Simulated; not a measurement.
# Zone-centre vibrations of CaS

Oldhamite (CaS, space group Fm3̄m, No. 225), a = 5.712 Å. Zone-centre modes computed with PBE by linear response (a plane-wave cutoff of 420 eV and 8 × 8 × 8 k-points), at the computed lattice constants. Each line is drawn with a width of 10 cm⁻¹, chosen for the plot; the lines are those of transverse modes, and the longitudinal ones of polar modes lie higher.

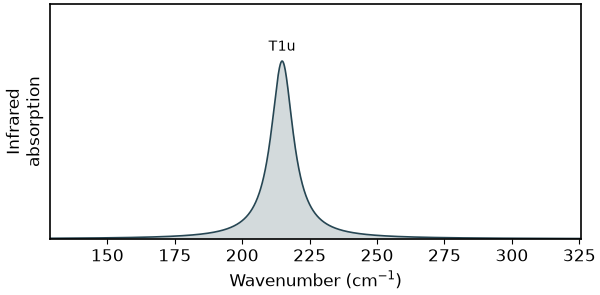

With two atoms in the primitive cell there are 3 optical modes. The two transverse ones lie at 214.8 cm⁻¹; the longitudinal one is lifted by its electric field. The vibrations raise the dielectric constant from 4.99 (electrons alone) to 12.18. By the Lyddane–Sachs–Teller relation the longitudinal partner of the single infrared mode then lies at 336 cm⁻¹.

Cost of the run (DFPT phonons, PBE, CaS, 2 atoms, k-mesh 8×8×8, cutoff 420 eV): 9.8 s of wall time on 4 threads of Arm Neoverse V1, shared host.
